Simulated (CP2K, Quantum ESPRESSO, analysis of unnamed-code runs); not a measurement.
**Where K_Li puts its levels in LiF (Fm-3m) (CP2K)**

Question: at which Fermi levels does K_Li in LiF (Fm-3m) change its charge? Model: a cell of 64 host atoms with 1 Li taken out and 1 K put in.

Method: CP2K Gaussian and plane waves DFT, PBEsol, SR-DZVP basis, GTH potentials; charged supercells in a uniform background, point-charge correction with alignment at far sites; energies and band edges count from a defect-free reference that was run again at each level, in CP2K 2026.2.

## Step 1: The starting structure

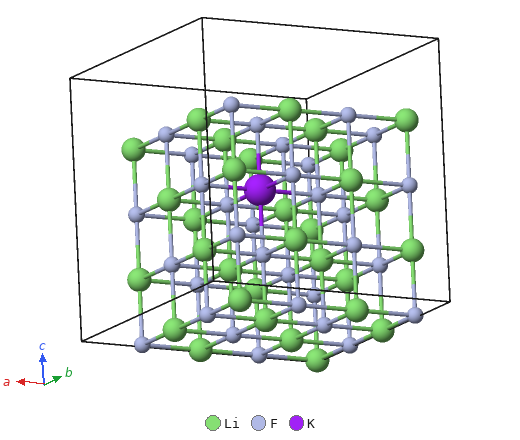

Start, viewed from a free direction; lithium green, fluorine light blue, potassium purple.

The cell holds 64 atoms: 31 Li, 32 F and 1 K. Its edges and angles: a = 8.167 Å, b = 8.167 Å, c = 8.167 Å, α = 90.0°, β = 90.0°, γ = 90.0°. It derives from LiF (space group Fm-3m). Nearest the centre at fractional (0.498, 0.498, 0.499): K57 at 0.00 Å, F46 at 2.01 Å, F63 at 2.02 Å, F61 at 2.02 Å, F53 at 2.02 Å, F31 at 2.02 Å, F62 at 2.02 Å, Li58 at 2.85 Å.

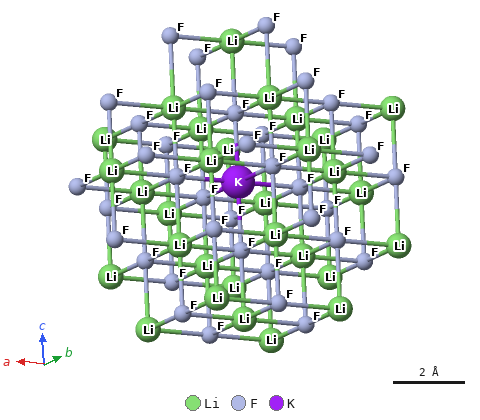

The atoms within 5 Å of the centre.

Known beforehand: the electronic dielectric constant, 2.08, and the static one, 9.41, from a response run on this crystal (DFPT, PBEsol, Quantum ESPRESSO) at that run's own cell.

The cell's shortest repeat is 8.2 Å.

The lattice is that of the generated start and is not relaxed at this level, so the cell is under some stress. The defect cells started from host positions that belonged to a slightly different cell and were relaxed from there (far atoms can keep part of that offset, which is not corrected); the defect-free reference was therefore run again, with its atoms relaxed in this cell from the symmetric sites after random displacements of about 0.02 Å, and all energies, band edges, site potentials and the largest displacements by state count from it. The distances above are those of the first positions.

## Step 2: Band edges

Levels are counted from the valence top, which comes from the defect-free supercell, zone centre alone; the energy of the host comes from the defect-free supercell at the defects' own k-points, so that the host's part of the sampling error cancels.

The reference run again (same program, basis, grids and k-point as the defect cells; input and log not shown here) gives a total energy of -27618.511 eV, 0.357 eV below the mismatched cell, a highest filled level at -0.681 eV and a lowest empty one at 7.820 eV on its own zero.

The gap at this level is 8.50 eV.

Test of the sampling: at the zone centre alone the host's energy lies 3 meV an atom above its value on a dense mesh of the primitive cell, both taken in plane waves, close enough for the relaxations.

## Step 3: Relaxing each charge state

Each state starts from the atoms near the defect displaced at random, so that no symmetry of the ideal site is imposed. An odd electron count needs spin polarisation, and the total moment is held fixed to keep the state apart from its neighbours in spin. Charge −1 is shown in full.

defect.inp

```
&GLOBAL
  PROJECT defect
  RUN_TYPE GEO_OPT
  PRINT_LEVEL LOW
&END GLOBAL
&FORCE_EVAL
  METHOD QS
  &DFT
    BASIS_SET_FILE_NAME BASIS_MOLOPT
    POTENTIAL_FILE_NAME GTH_POTENTIALS
    UKS T
    MULTIPLICITY 2
    CHARGE -1
    &MGRID
      CUTOFF 500
      REL_CUTOFF 45
      NGRIDS 5
    &END MGRID
    &QS
      METHOD GPW
      EPS_DEFAULT 1.0E-10
      EXTRAPOLATION USE_PREV_P
    &END QS
    &SCF
      SCF_GUESS ATOMIC
      EPS_SCF 1.0E-5
      MAX_SCF 150
      ADDED_MOS 16 16
      CHOLESKY OFF
      EPS_EIGVAL 1.0E-7
      &DIAGONALIZATION ON
        ALGORITHM STANDARD
      &END DIAGONALIZATION
      &MIXING ON
        METHOD BROYDEN_MIXING
        ALPHA 0.2
        BETA 1.5
        NBUFFER 8
      &END MIXING
      &SMEAR ON
        METHOD FERMI_DIRAC
        ELECTRONIC_TEMPERATURE [K] 116.045
        FIXED_MAGNETIC_MOMENT 1
      &END SMEAR
    &END SCF
    &XC
      &XC_FUNCTIONAL
        &GGA_X_PBE_SOL
        &END GGA_X_PBE_SOL
        &GGA_C_PBE_SOL
        &END GGA_C_PBE_SOL
      &END XC_FUNCTIONAL
    &END XC
    &PRINT
      &KPOINTS ON
      &END KPOINTS
      &MULLIKEN ON
        &EACH
          QS_SCF 0
          GEO_OPT 0
          CELL_OPT 0
          MD 0
        &END EACH
        ADD_LAST NUMERIC
      &END MULLIKEN
      &MO ON
        ENERGIES T
        OCCUPATION_NUMBERS T
        &EACH
          QS_SCF 0
          GEO_OPT 0
          CELL_OPT 0
          MD 0
        &END EACH
        ADD_LAST NUMERIC
      &END MO
      &E_DENSITY_CUBE ON
        STRIDE 2 2 2
        &EACH
          QS_SCF 0
          GEO_OPT 0
          CELL_OPT 0
          MD 0
        &END EACH
        ADD_LAST NUMERIC
      &END E_DENSITY_CUBE
      &V_HARTREE_CUBE ON
        STRIDE 2 2 2
        &EACH
          QS_SCF 0
          GEO_OPT 0
          CELL_OPT 0
          MD 0
        &END EACH
        ADD_LAST NUMERIC
      &END V_HARTREE_CUBE
    &END PRINT
  &END DFT
  &SUBSYS
    &CELL
      A 8.1668544000 0.0000000000 0.0000000000
      B 0.0000000000 8.1668544000 0.0000000000
      C 0.0000000000 0.0000000000 8.1668544000
      PERIODIC XYZ
    &END CELL
    &COORD
      Li  0.0385457281 0.0376028531 0.0384184000
      Li  0.0402997281 2.0537058531 2.0546884000
      Li  2.0544267281 0.0387648531 2.0550274000
      Li  2.0551257281 2.0529908531 0.0386724000
      F   0.0379537281 0.0391098531 2.0545574000
      F   0.0379587281 2.0552528531 0.0385174000
      F   2.0541057281 0.0396088531 0.0383784000
      F   2.0745568905 2.0224907218 2.0227945990
      Li  0.0400837281 0.0386168531 4.0710524000
      Li  0.0395397281 2.0543608531 6.0867804000
      Li  2.0554257281 0.0385088531 6.0864784000
      Li  2.1020912257 2.0634686684 4.0584258147
      F   0.0380157281 0.0391998531 6.0866144000
      F   0.0380267281 2.0552488531 4.0705134000
      F   2.0539067281 0.0392198531 4.0704044000
      F   2.0571535228 2.0451485560 6.1354560840
      Li  0.0388637281 4.0688348531 0.0382994000
      Li  0.0384417281 6.0858048531 2.0554484000
      Li  2.0117685893 4.0841021350 2.0758753221
      Li  2.0551407281 6.0851048531 0.0383224000
      F   0.0379387281 4.0711458531 2.0545224000
      F   0.0379167281 6.0872778531 0.0384344000
      F   2.0539787281 4.0710788531 0.0384344000
      F   2.0560278091 6.0699138462 2.1013702812
      Li  0.0481178680 4.1131305914 4.0456272877
      Li  0.0388167281 6.0860198531 6.0858334000
      Li  2.0471308508 4.0817160448 6.0381748520
      Li  2.0293260627 6.0595832542 4.1044782220
      F   0.0379127281 4.0711098531 6.0866024000
      F   0.0380097281 6.0872218531 4.0705344000
      F   2.0166747615 4.0875250782 4.0995881308
      F   2.0449137897 6.0388705266 6.0953388373
      Li  4.0713957281 0.0380348531 0.0380434000
      Li  4.0235711609 2.0560526557 2.0357704676
      Li  6.0868087281 0.0383808531 2.0543214000
      Li  6.0875597281 2.0539128531 0.0382514000
      F   4.0700707281 0.0391018531 2.0546074000
      F   4.0700477281 2.0552018531 0.0383374000
      F   6.0860877281 0.0391208531 0.0384804000
      F   6.0464441160 2.0626071276 2.0842336533
      Li  4.0917276846 0.0365032136 4.1168149081
      Li  4.0834007260 2.0173195288 6.0558211073
      Li  6.0873107281 0.0387818531 6.0867204000
      Li  6.1237575483 2.0550309756 4.1053567648
      F   4.0699447281 0.0391358531 6.0865754000
      F   4.1097175881 2.0503515152 4.1006883060
      F   6.0864977281 0.0391288531 4.0705974000
      F   6.1311833849 2.0340563504 6.0822541469
      Li  4.0897713258 4.1005543147 0.0727381574
      Li  4.0353199718 6.0683747423 2.0854094725
      Li  6.0528812809 4.0832958069 2.0212239300
      Li  6.0875327281 6.0855148531 0.0388124000
      F   4.0257871564 4.0549232233 2.0377495043
      F   4.0700497281 6.0871518531 0.0384194000
      F   6.0860587281 4.0712208531 0.0384904000
      F   6.1024826821 6.0567070369 2.0185167614
      K   4.0685781253 4.0364703825 4.1083035997
      Li  4.0395072221 6.0580216260 6.0594834276
      Li  6.1102886014 4.0488982314 6.1252728626
      Li  6.0414201127 6.0779757111 4.0849998869
      F   4.1076431490 4.0580055806 6.1166593956
      F   4.0949128011 6.0593224828 4.1036501707
      F   6.1105579626 4.0898558456 4.0310878592
      F   6.0849241802 6.0761356766 6.1353518241
    &END COORD
    &KIND Li
      BASIS_SET DZVP-MOLOPT-SR-GTH-q3
      POTENTIAL GTH-PBE-q3
    &END KIND
    &KIND F
      BASIS_SET DZVP-MOLOPT-SR-GTH-q7
      POTENTIAL GTH-PBE-q7
    &END KIND
    &KIND K
      BASIS_SET DZVP-MOLOPT-SR-GTH-q9
      POTENTIAL GTH-PBE-q9
    &END KIND
    &PRINT
      &ATOMIC_COORDINATES ON
      &END ATOMIC_COORDINATES
      &CELL ON
      &END CELL
    &END PRINT
  &END SUBSYS
  &PRINT
    &FORCES ON
    &END FORCES
  &END PRINT
&END FORCE_EVAL
&MOTION
  &GEO_OPT
    OPTIMIZER BFGS
    MAX_ITER 80
    MAX_FORCE [eV*angstrom^-1] 0.04
    RMS_FORCE [eV*angstrom^-1] 0.04
    MAX_DR 5.0E-2
    RMS_DR 3.0E-2
  &END GEO_OPT
  &PRINT
    &TRAJECTORY ON
    &END TRAJECTORY
    &CELL ON
    &END CELL
    &FORCES ON
    &END FORCES
    &RESTART OFF
    &END RESTART
    &RESTART_HISTORY OFF
    &END RESTART_HISTORY
  &END PRINT
&END MOTION
```

The run is started by

```
> OMP_NUM_THREADS=1 cp2k.psmp -i defect.inp -o defect.out
```

Numbers of over 12 decimals in the logs are rounded to 6 here.

Log:

```text
CP2K| version string:                                       CP2K version 2026.2
 CP2K| Input file name                                                defect.inp

[...]
GLOBAL| Basis set file name                                        BASIS_MOLOPT
 GLOBAL| Potential file name                                      GTH_POTENTIALS
[...]
GLOBAL| Project name                                                     defect
 GLOBAL| Run type                                                        GEO_OPT
[...]
GLOBAL| Total number of message passing processes                             1
 GLOBAL| Number of threads for this process                                    1
[...]
CELL| Volume [angstrom^3]:                                           544.708859
 CELL| Vector a [angstrom]:       8.167     0.000     0.000   |a| =     8.166854
 CELL| Vector b [angstrom]:       0.000     8.167     0.000   |b| =     8.166854
 CELL| Vector c [angstrom]:       0.000     0.000     8.167   |c| =     8.166854
 CELL| Angle (b,c), alpha [degree]:                                    90.000000
 CELL| Angle (a,c), beta  [degree]:                                    90.000000
 CELL| Angle (a,b), gamma [degree]:                                    90.000000
 CELL| Numerically orthorhombic:                                             YES
 CELL| Periodicity                                                           XYZ

[...]
TOTAL NUMBERS AND MAXIMUM NUMBERS

  Total number of            - Atomic kinds:                                   3
                             - Atoms:                                         64
                             - Shell sets:                                    64
                             - Shells:                                       290
                             - Primitive Cartesian functions:                321
                             - Cartesian basis functions:                    649
                             - Spherical basis functions:                    616

  Maximum angular momentum of- Orbital basis functions:                        2
                             - Local part of the GTH pseudopotential:          6
                             - Non-local part of the GTH pseudopotential:      3

 MODULE QUICKSTEP: ATOMIC COORDINATES IN ANGSTROM

   Atom Kind Element         X             Y             Z       Z(eff)     Mass
[... as in the input ...]

 SCF PARAMETERS         Density guess:                                    ATOMIC
                        --------------------------------------------------------
                        max_scf:                                             150
                        max_scf_history:                                       0
                        max_diis:                                              4
                        --------------------------------------------------------
                        eps_scf:                                        1.00E-05
                        eps_scf_history:                                0.00E+00
                        eps_diis:                                       1.00E-01
                        eps_eigval:                                     1.00E-07
                        --------------------------------------------------------
                        level_shift [a.u.]:                             0.000000
                        added MOs                                        16   16
                        --------------------------------------------------------
                        Mixing method:                            BROYDEN_MIXING
                                                charge density mixing in g-space
                        --------------------------------------------------------
                        Smear method:                                FERMI_DIRAC
                        Electronic temperature [K]:                        116.0
                        Electronic temperature [a.u.]:                  3.67E-04
                        Accuracy threshold:                             1.00E-10
                        Fixed magnetic moment set to:                        1.0
                        --------------------------------------------------------
                        No outer SCF

 BFGS| Use rational function optimization for step estimation:                NO
 BFGS| Use model Hessian for initial guess:                                  YES
 BFGS| Restart Hessian:                                                       NO
 BFGS| Trust radius:                                                       0.472

[...]
***                     STARTING GEOMETRY OPTIMIZATION                      ***
 ***                                   BFGS                                  ***
[...]
Extrapolation method: initial_guess

 Spin 1

 Number of electrons:                                                        164
 Number of occupied orbitals:                                                164
 Number of molecular orbitals:                                               180

 Spin 2

 Number of electrons:                                                        163
 Number of occupied orbitals:                                                163
[...]
***                    GEOMETRY OPTIMIZATION COMPLETED                      ***
[...]
write_final_structure: Optimization converged, writing XYZ file gladly:
  defect-FINAL-1_34.xyz

 write_final_structure: Optimization converged, writing CIF file gladly:
  defect-FINAL-1_34.cif

 write_final_structure: Done!

                    Reevaluating energy at the minimum

 Extrapolation method: previous_p

 Spin 1

 Number of electrons:                                                        164
 Number of occupied orbitals:                                                164
 Number of molecular orbitals:                                               180

 Spin 2

 Number of electrons:                                                        163
 Number of occupied orbitals:                                                163
 Number of molecular orbitals:                                               179

 Number of orbital functions:                                                616
 Number of independent orbital functions:                                    616

 SCF WAVEFUNCTION OPTIMIZATION

  Step     Update method    Convergence         Total energy    Change
  ------------------------------------------------------------------------------
     1 Broy./Diag. 0.20E+00     0.00003205     -1035.3481594620 -1.04E+03
     2 Broy./Diag. 0.20E+00     0.00000067     -1035.3477888575  3.71E-04

  *** SCF run converged in     2 steps ***

  Electronic density on regular grids:       -326.9999999826        0.0000000174
  Core density on regular grids:              325.9999999796       -0.0000000204
  Total charge density on r-space grids:       -1.0000000030
  Total charge density g-space grids:          -1.0000000030

  Overlap energy of the core charge distribution:               6.29e-12
  Self energy of the core charge distribution:              -2311.883160
  Core Hamiltonian energy:                                    606.135162
  Hartree energy:                                             879.921911
  Exchange-correlation energy:                               -209.521702
  Electronic entropic energy:                                  -0.000000
  Fermi energy:                                                 0.324178

  Total energy:                                             -1035.347789
  Total energy (extrapolated to T->0):                      -1035.347789

 MO| ALPHA EIGENVALUES AND OCCUPATION NUMBERS
 MO|
 MO|  Index      Eigenvalue [a.u.]        Eigenvalue [eV]             Occupation
 [... lower levels ...]
 MO|    155              -0.021643              -0.588932               1.000000
 MO|    156              -0.021639              -0.588829               1.000000
 MO|    157              -0.021585              -0.587353               1.000000
 MO|    158              -0.020979              -0.570881               1.000000
 MO|    159              -0.020942              -0.569859               1.000000
 MO|    160              -0.020896              -0.568601               1.000000
 MO|    161              -0.014957              -0.406994               1.000000
 MO|    162              -0.014948              -0.406767               1.000000
 MO|    163              -0.014929              -0.406228               1.000000
 MO|    164               0.295858               8.050695               1.000000
[...]
MO| Sum:                                                             164.000000
 MO| E(Fermi):            0.360262 a.u.          9.803224 eV
 MO| Band gap:            0.076122 a.u.          2.071377 eV

 MO| BETA EIGENVALUES AND OCCUPATION NUMBERS
 MO|
 MO|  Index      Eigenvalue [a.u.]        Eigenvalue [eV]             Occupation
 [... lower levels ...]
[...]
MO|    175               0.392887              10.691010               0.000000
 MO|    176               0.396688              10.794417               0.000000
 MO|    177               0.396825              10.798146               0.000000
 MO|    178               0.417531              11.361594               0.000000
 MO|    179               0.423000              11.510419               0.000000
 MO| Sum:                                                             163.000000
 MO| E(Fermi):            0.288094 a.u.          7.839431 eV
 MO| Band gap:            0.314503 a.u.          8.558053 eV

  Integrated spin density:                                          0.9999999998
  Integrated absolute spin density:                                 1.0180952927

 The sum of alpha and beta density is written in Cube    file format to the file:

 defect-ELECTRON_DENSITY-1_34.cube

 The spin density is written in Cube    file format to the file:

 defect-SPIN_DENSITY-1_34.cube

 !-----------------------------------------------------------------------------!
                     Mulliken Population Analysis

 #  Atom  Element  Kind  Atomic population (alpha,beta) Net charge  Spin moment
       1     Li       1         1.305364     1.164786     0.529850     0.140578
       2     Li       1         1.206138     1.159878     0.633983     0.046260
       3     Li       1         1.205500     1.159893     0.634607     0.045608
       4     Li       1         1.205485     1.159959     0.634556     0.045526
       5     F        2         3.819904     3.835952    -0.655855    -0.016048
       6     F        2         3.819919     3.835969    -0.655889    -0.016050
       7     F        2         3.820013     3.835760    -0.655772    -0.015747
       8     F        2         3.822083     3.838117    -0.660200    -0.016035
       9     Li       1         1.223073     1.180622     0.596305     0.042452
      10     Li       1         1.207629     1.160271     0.632100     0.047358
[...]
60     Li       1         1.194466     1.157825     0.647710     0.036641
      61     F        2         3.809538     3.827289    -0.636827    -0.017752
      62     F        2         3.809501     3.827251    -0.636752    -0.017750
      63     F        2         3.809988     3.826921    -0.636909    -0.016933
      64     F        2         3.822153     3.838158    -0.660311    -0.016005
 # Total charge and spin      164.000000   163.000000    -1.000000     1.000000

 !-----------------------------------------------------------------------------!

 ENERGY| Total FORCE_EVAL ( QS ) energy [hartree]          -1035.347789
```

Wall time 4.9 h (1 thread of Arm Neoverse V1, shared host); peak memory 2.1 GiB.

The trajectory file begins after the first move, so step 0 below is not the start; the moves count from the displaced start. The last entry is the final structure solved once more.

(Part 1 of 2 ends here.)

[Logs are printed without paths, hosts, clocks, repeated set-up lines and the standing remarks that a program may print on its own settings, such as how far it seeks lower states.]

[Hosts, paths, dates, database ids (printed as entryN), source tags and the programs' standing remarks are cut or masked in the printed files.]

[For some hosts the program warned that the k-mesh of the response run may be too coarse for force constants and the static dielectric constant; such warnings are not shown here.]

[Charge tables in the logs are Mulliken or Hirshfeld populations, whose sizes and signs can differ; where basis functions stand at a vacancy, SIESTA counts their charge against the missing atom's valence.]

[In relaxation paths of CP2K, step 0 can be the structure after the first move, since the trajectory file begins there, and the last row can be the final structure solved once more.]

[This study's Quantum ESPRESSO runs used version 7.5.]
